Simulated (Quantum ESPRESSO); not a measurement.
# MnF2: band-structure run (part 1 of 3)

- system: MnF2 (P-1, 6 atoms in the cell)
- method: Kohn-Sham DFT of a periodic cell, revPBE with D2, DFT+U, SSSP 1.3 efficiency PBE, spin-polarised (Quantum ESPRESSO 7.5)

The structure derives from an entry of the Crystallography Open Database.

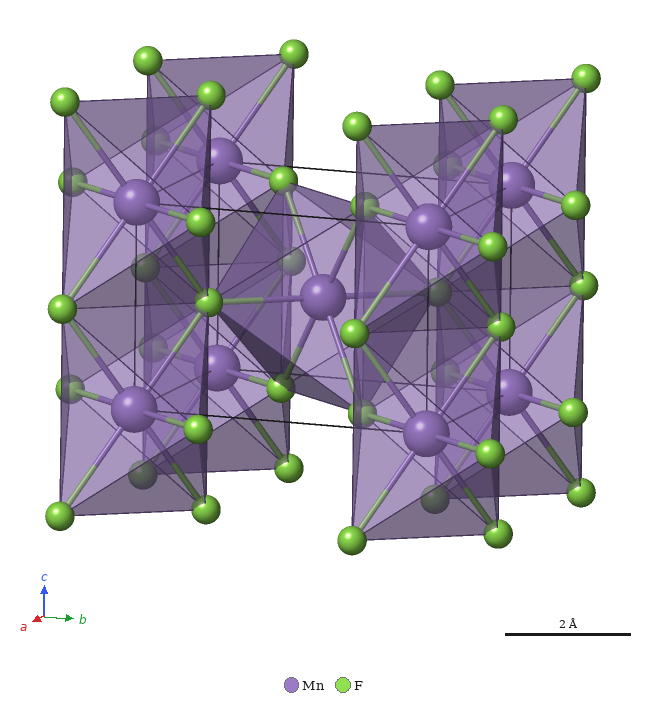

**Figure 1.** The input geometry (polyhedral view of the cell of the calculation, seen slightly off an axis; polyhedra are completed across the faces of the cell). An atom can appear more than once, as a periodic image.

### The input
```
&CONTROL
  calculation = 'scf'
  prefix = 'pwscf'
  outdir = './tmp'
  pseudo_dir = './pseudo'
  tprnfor = .true.
  tstress = .true.
  disk_io = 'low'
/
&SYSTEM
  ibrav = 0
  nat = 6
  ntyp = 2
  ecutwfc = 65
  ecutrho = 780
  nbnd = 42
  input_dft = 'revpbe'
  occupations = 'smearing'
  smearing = 'mp'
  degauss = 0.00999582
  nspin = 2
  starting_magnetization(1) = 0.2667
  starting_magnetization(2) = 0
  vdw_corr = 'grimme-d2'
  starting_ns_eigenvalue(1,1,1) = 0.007
  starting_ns_eigenvalue(2,1,1) = 0.591
  starting_ns_eigenvalue(3,1,1) = 0.99
  starting_ns_eigenvalue(4,1,1) = 0.509
  starting_ns_eigenvalue(5,1,1) = 0.134
  starting_ns_eigenvalue(1,2,1) = 0.232
  starting_ns_eigenvalue(2,2,1) = 0.861
  starting_ns_eigenvalue(3,2,1) = 0.885
  starting_ns_eigenvalue(4,2,1) = 0.34
  starting_ns_eigenvalue(5,2,1) = 0.641
  nosym = .true.
  london_s6 = 1.25
/
&ELECTRONS
  conv_thr = 1.2d-09
  electron_maxstep = 120
  mixing_beta = 0.3
/
ATOMIC_SPECIES
Mn    54.9380 mn_pbe_v1.5.uspp.F.UPF
F     18.9984 f_pbe_v1.4.uspp.F.UPF
CELL_PARAMETERS bohr
   9.0865231929   -0.0176802776   -0.1998895603
  -0.0176802776    9.2405736665   -0.1905297468
  -0.1357824912   -0.1294235628    6.3262455960
ATOMIC_POSITIONS bohr
Mn     4.4665302120    4.5467349130    2.9679131445
Mn     0.0000000000    0.0000000000    0.0000000000
F      7.2460435315    1.7201899839    2.9650555934
F      6.3001251732    6.4071440373   -0.2712242926
F      1.6870168925    7.3732798422    2.9707706955
F      2.7687177420    2.8157493516   -0.1191950144
K_POINTS automatic
2 2 3 0 0 0
HUBBARD {ortho-atomic}
U Mn-3d 1.0
```

### File pp_density.in
```
&INPUTPP
  prefix = 'pwscf'
  outdir = './tmp'
  filplot = 'density.dat'
  plot_num = 0
/
&PLOT
  nfile = 1
  filepp(1) = 'density.dat'
  iflag = 3
  output_format = 6
  fileout = 'density.cube'
/
```

### File pp_potential.in
```
&INPUTPP
  prefix = 'pwscf'
  outdir = './tmp'
  filplot = 'potential.dat'
  plot_num = 11
/
&PLOT
  nfile = 1
  filepp(1) = 'potential.dat'
  iflag = 3
  output_format = 6
  fileout = 'potential.cube'
/
```

### File pp_spin.in
```
&INPUTPP
  prefix = 'pwscf'
  outdir = './tmp'
  filplot = 'spin.dat'
  plot_num = 6
/
&PLOT
  nfile = 1
  filepp(1) = 'spin.dat'
  iflag = 3
  output_format = 6
  fileout = 'spin.cube'
/
```

### File bands.in
```
&CONTROL
  calculation = 'bands'
  prefix = 'pwscf'
  outdir = './tmp'
  pseudo_dir = './pseudo'
  disk_io = 'low'
  verbosity = 'high'
/
&SYSTEM
  ibrav = 0
  nat = 6
  ntyp = 2
  ecutwfc = 65
  ecutrho = 780
  nbnd = 42
  input_dft = 'revpbe'
  occupations = 'smearing'
  smearing = 'mp'
  degauss = 0.00999582
  nspin = 2
  starting_magnetization(1) = 0.2667
  starting_magnetization(2) = 0
  vdw_corr = 'grimme-d2'
  starting_ns_eigenvalue(1,1,1) = 0.007
  starting_ns_eigenvalue(2,1,1) = 0.591
  starting_ns_eigenvalue(3,1,1) = 0.99
  starting_ns_eigenvalue(4,1,1) = 0.509
  starting_ns_eigenvalue(5,1,1) = 0.134
  starting_ns_eigenvalue(1,2,1) = 0.232
  starting_ns_eigenvalue(2,2,1) = 0.861
  starting_ns_eigenvalue(3,2,1) = 0.885
  starting_ns_eigenvalue(4,2,1) = 0.34
  starting_ns_eigenvalue(5,2,1) = 0.641
  nosym = .true.
  london_s6 = 1.25
/
&ELECTRONS
  conv_thr = 1d-08
  electron_maxstep = 120
  mixing_beta = 0.3
  diago_full_acc = .true.
/
ATOMIC_SPECIES
Mn    54.9380 mn_pbe_v1.5.uspp.F.UPF
F     18.9984 f_pbe_v1.4.uspp.F.UPF
CELL_PARAMETERS bohr
   9.0865231929   -0.0176802776   -0.1998895603
  -0.0176802776    9.2405736665   -0.1905297468
  -0.1357824912   -0.1294235628    6.3262455960
ATOMIC_POSITIONS bohr
Mn     4.4665302120    4.5467349130    2.9679131445
Mn     0.0000000000    0.0000000000    0.0000000000
F      7.2460435315    1.7201899839    2.9650555934
F      6.3001251732    6.4071440373   -0.2712242926
F      1.6870168925    7.3732798422    2.9707706955
F      2.7687177420    2.8157493516   -0.1191950144
K_POINTS crystal
60
 0.0000000000 -0.5000000000  0.0000000000 1
 0.0000000000 -0.4000000000  0.0000000000 1
 0.0000000000 -0.3000000000  0.0000000000 1
 0.0000000000 -0.2000000000  0.0000000000 1
 0.0000000000 -0.1000000000  0.0000000000 1
 0.0000000000  0.0000000000  0.0000000000 1
 0.1000000000  0.0000000000  0.0000000000 1
 0.2000000000  0.0000000000  0.0000000000 1
 0.3000000000  0.0000000000  0.0000000000 1
 0.4000000000  0.0000000000  0.0000000000 1
 0.5000000000  0.0000000000  0.0000000000 1
 0.5000000000 -0.5000000000  0.0000000000 1
 0.4285714286 -0.4285714286  0.0000000000 1
 0.3571428571 -0.3571428571  0.0000000000 1
 0.2857142857 -0.2857142857  0.0000000000 1
 0.2142857143 -0.2142857143  0.0000000000 1
 0.1428571429 -0.1428571429  0.0000000000 1
 0.0714285714 -0.0714285714  0.0000000000 1
 0.0000000000  0.0000000000  0.0000000000 1
-0.0500000000  0.0000000000  0.0500000000 1
-0.1000000000  0.0000000000  0.1000000000 1
-0.1500000000  0.0000000000  0.1500000000 1
-0.2000000000  0.0000000000  0.2000000000 1
-0.2500000000  0.0000000000  0.2500000000 1
-0.3000000000  0.0000000000  0.3000000000 1
-0.3500000000  0.0000000000  0.3500000000 1
-0.4000000000  0.0000000000  0.4000000000 1
-0.4500000000  0.0000000000  0.4500000000 1
-0.5000000000  0.0000000000  0.5000000000 1
-0.5000000000 -0.5000000000  0.5000000000 1
-0.4545454545 -0.4545454545  0.4545454545 1
-0.4090909091 -0.4090909091  0.4090909091 1
-0.3636363636 -0.3636363636  0.3636363636 1
-0.3181818182 -0.3181818182  0.3181818182 1
-0.2727272727 -0.2727272727  0.2727272727 1
-0.2272727273 -0.2272727273  0.2272727273 1
-0.1818181818 -0.1818181818  0.1818181818 1
-0.1363636364 -0.1363636364  0.1363636364 1
-0.0909090909 -0.0909090909  0.0909090909 1
-0.0454545455 -0.0454545455  0.0454545455 1
 0.0000000000  0.0000000000  0.0000000000 1
 0.0000000000  0.0000000000  0.0625000000 1
 0.0000000000  0.0000000000  0.1250000000 1
 0.0000000000  0.0000000000  0.1875000000 1
 0.0000000000  0.0000000000  0.2500000000 1
 0.0000000000  0.0000000000  0.3125000000 1
 0.0000000000  0.0000000000  0.3750000000 1
 0.0000000000  0.0000000000  0.4375000000 1
 0.0000000000  0.0000000000  0.5000000000 1
 0.0000000000 -0.5000000000  0.5000000000 1
 0.0000000000 -0.4500000000  0.4500000000 1
 0.0000000000 -0.4000000000  0.4000000000 1
 0.0000000000 -0.3500000000  0.3500000000 1
 0.0000000000 -0.3000000000  0.3000000000 1
 0.0000000000 -0.2500000000  0.2500000000 1
 0.0000000000 -0.2000000000  0.2000000000 1
 0.0000000000 -0.1500000000  0.1500000000 1
 0.0000000000 -0.1000000000  0.1000000000 1
 0.0000000000 -0.0500000000  0.0500000000 1
 0.0000000000  0.0000000000  0.0000000000 1
HUBBARD {ortho-atomic}
U Mn-3d 1.0
```

Command:
```bash
OMP_NUM_THREADS=1 pw.x -in pw.in > pw.out
OMP_NUM_THREADS=1 pp.x -in pp_density.in > pp_density.out
OMP_NUM_THREADS=1 pp.x -in pp_potential.in > pp_potential.out
OMP_NUM_THREADS=1 pp.x -in pp_spin.in > pp_spin.out
OMP_NUM_THREADS=1 pw.x -in bands.in > bands.out
```

### The program's output
```
This program is part of the open-source Quantum ESPRESSO suite
     for quantum simulation of materials; please cite
         "P. Giannozzi et al., J. Phys.:Condens. Matter 21 395502 (2009);
         "P. Giannozzi et al., J. Phys.:Condens. Matter 29 465901 (2017);
         "P. Giannozzi et al., J. Chem. Phys. 152 154105 (2020);
          URL
     in publications or presentations arising from this work. More details at

     IMPORTANT: XC functional enforced from input :
     Exchange-correlation= REVPBE
                           (   1   4   4   4   0   0   0)
     Any further DFT definition will be discarded
     Please, verify this is what you really want

     G-vector sticks info
     --------------------
     sticks:   dense  smooth     PW     G-vecs:    dense   smooth      PW
     Sum        5217    1739    497               195263    37539    5767

     Using Slab Decomposition

     bravais-lattice index     =            0
     lattice parameter (alat)  =       9.0887  a.u.
     unit-cell volume          =     530.7035 (a.u.)^3
     number of atoms/cell      =            6
     number of atomic types    =            2
     number of electrons       =        58.00
     number of Kohn-Sham states=           42
     kinetic-energy cutoff     =      65.0000  Ry
     charge density cutoff     =     780.0000  Ry
     scf convergence threshold =      1.2E-09
     mixing beta               =       0.3000
     number of iterations used =            8  plain     mixing
     Exchange-correlation= REVPBE
                           (   1   4   4   4   0   0   0)
     Hubbard projectors: ortho-atomic
     Hubbard parameters of DFT+U (Dudarev formulation) in eV:
     U(Mn-3d) =  1.0000

     Internal variables: lda_plus_u =T, lda_plus_u_kind = 0

     Internal variables: orbital_resolved =F, hub_pot_fix =F, apply_U = F

     celldm(1)=   9.088739  celldm(2)=   0.000000  celldm(3)=   0.000000
     celldm(4)=   0.000000  celldm(5)=   0.000000  celldm(6)=   0.000000

     crystal axes: (cart. coord. in units of alat)
               a(1) = (   0.999756  -0.001945  -0.021993 )
               a(2) = (  -0.001945   1.016706  -0.020963 )
               a(3) = (  -0.014940  -0.014240   0.696053 )

     reciprocal axes: (cart. coord. in units 2 pi/alat)
               b(1) = (  1.000722  0.002359  0.021527 )
               b(2) = (  0.002359  0.983989  0.020181 )
               b(3) = (  0.031691  0.029710  1.437960 )

     PseudoPot. # 1 for Mn read from file:
     mn_pbe_v1.5.uspp.F.UPF
     Pseudo is Ultrasoft + core correction, Zval = 15.0
     Generated by new atomic code, or converted to UPF format
     Using radial grid of  859 points,  6 beta functions with:
                l(1) =   0
                l(2) =   0
                l(3) =   1
                l(4) =   1
                l(5) =   2
                l(6) =   2
     Q(r) pseudized with  8 coefficients,  rinner =    0.950   0.950   0.950
                                                       0.950   0.950

     PseudoPot. # 2 for F  read from file:
     f_pbe_v1.4.uspp.F.UPF
     Pseudo is Ultrasoft, Zval =  7.0
     Generated by new atomic code, or converted to UPF format
     Using radial grid of  799 points,  4 beta functions with:
                l(1) =   0
                l(2) =   0
                l(3) =   1
                l(4) =   1
     Q(r) pseudized with  8 coefficients,  rinner =    0.950   0.950   0.950

     atomic species   valence    mass     pseudopotential
     Mn               15.00    54.93800     Mn( 1.00)
     F                 7.00    18.99840     F ( 1.00)

     Starting magnetic structure
     atomic species   magnetization
     Mn              0.267
     F               0.000

     No symmetry found

   Cartesian axes

     site n.     atom                  positions (alat units)
         1        Mn     tau(   1) = (   0.4914356   0.5002603   0.3265484  )
         2        Mn     tau(   2) = (   0.0000000   0.0000000   0.0000000  )
         3        F      tau(   3) = (   0.7972551   0.1892661   0.3262340  )
         4        F      tau(   4) = (   0.6931793   0.7049541  -0.0298418  )
         5        F      tau(   5) = (   0.1856162   0.8112545   0.3268628  )
         6        F      tau(   6) = (   0.3046317   0.3098064  -0.0131146  )

     -------------------------------------------------
     Parameters for Dispersion (Grimme-D2) Correction:
     -------------------------------------------------
       atom      VdW radius       C_6

        Mn         2.952        374.666
        F          2.432         26.018

     number of k points=     8  Methfessel-Paxton smearing, width (Ry)=  0.0100
                       cart. coord. in units 2pi/alat
        k(    1) = (   0.0000000   0.0000000   0.0000000), wk =   0.0833333
        k(    2) = (   0.0105636   0.0099032   0.4793199), wk =   0.1666667
        k(    3) = (  -0.0011793  -0.4919946  -0.0100906), wk =   0.0833333
        k(    4) = (   0.0093843  -0.4820914   0.4692293), wk =   0.1666667
        k(    5) = (  -0.5003610  -0.0011793  -0.0107636), wk =   0.0833333
        k(    6) = (  -0.4897974   0.0087239   0.4685564), wk =   0.1666667
        k(    7) = (  -0.5015403  -0.4931739  -0.0208542), wk =   0.0833333
        k(    8) = (  -0.4909767  -0.4832707   0.4584657), wk =   0.1666667

     Dense  grid:   195263 G-vectors     FFT dimensions: (  81,  90,  60)

     Smooth grid:    37539 G-vectors     FFT dimensions: (  48,  48,  36)

     Check: negative core charge=   -0.000011
     Generating pointlists ...
     new r_m :   0.1782 (alat units)  1.6192 (a.u.) for type    1
     new r_m :   0.1782 (alat units)  1.6192 (a.u.) for type    2

     Initial potential from superposition of free atoms

     starting charge      56.9998, renormalised to      58.0000

     STARTING HUBBARD OCCUPATIONS:

     =================== HUBBARD OCCUPATIONS ===================
     ------------------------ ATOM    1 ------------------------
     Tr[ns(  1)] (up, down, total) =   5.00000  0.00000  5.00000
     Atomic magnetic moment for atom   1 =   5.00000
     SPIN  1
     eigenvalues:
       1.000  1.000  1.000  1.000  1.000
     eigenvectors (columns):
       1.000  0.000  0.000  0.000  0.000
       0.000  1.000  0.000  0.000  0.000
       0.000  0.000  1.000  0.000  0.000
       0.000  0.000  0.000  1.000  0.000
       0.000  0.000  0.000  0.000  1.000
     occupation matrix ns (before diag.):
       1.000  0.000  0.000  0.000  0.000
       0.000  1.000  0.000  0.000  0.000
       0.000  0.000  1.000  0.000  0.000
       0.000  0.000  0.000  1.000  0.000
       0.000  0.000  0.000  0.000  1.000
     SPIN  2
     eigenvalues:
       0.000  0.000  0.000  0.000  0.000
     eigenvectors (columns):
       1.000  0.000  0.000  0.000  0.000
       0.000  1.000  0.000  0.000  0.000
       0.000  0.000  1.000  0.000  0.000
       0.000  0.000  0.000  1.000  0.000
       0.000  0.000  0.000  0.000  1.000
     occupation matrix ns (before diag.):
       0.000  0.000  0.000  0.000  0.000
       0.000  0.000  0.000  0.000  0.000
       0.000  0.000  0.000  0.000  0.000
       0.000  0.000  0.000  0.000  0.000
       0.000  0.000  0.000  0.000  0.000
     ------------------------ ATOM    2 ------------------------
     Tr[ns(  2)] (up, down, total) =   5.00000  0.00000  5.00000
     Atomic magnetic moment for atom   2 =   5.00000
     SPIN  1
     eigenvalues:
       1.000  1.000  1.000  1.000  1.000
     eigenvectors (columns):
       1.000  0.000  0.000  0.000  0.000
       0.000  1.000  0.000  0.000  0.000
       0.000  0.000  1.000  0.000  0.000
       0.000  0.000  0.000  1.000  0.000
       0.000  0.000  0.000  0.000  1.000
     occupation matrix ns (before diag.):
       1.000  0.000  0.000  0.000  0.000
       0.000  1.000  0.000  0.000  0.000
       0.000  0.000  1.000  0.000  0.000
       0.000  0.000  0.000  1.000  0.000
       0.000  0.000  0.000  0.000  1.000
     SPIN  2
     eigenvalues:
       0.000  0.000  0.000  0.000  0.000
     eigenvectors (columns):
       1.000  0.000  0.000  0.000  0.000
       0.000  1.000  0.000  0.000  0.000
       0.000  0.000  1.000  0.000  0.000
```

Time and hardware: the revPBE+D2+U band structure behind this (6 atoms in its input) took 4 min on one thread of Intel Xeon Platinum 8581C (Emerald Rapids). The host was shared, so the time is rough.
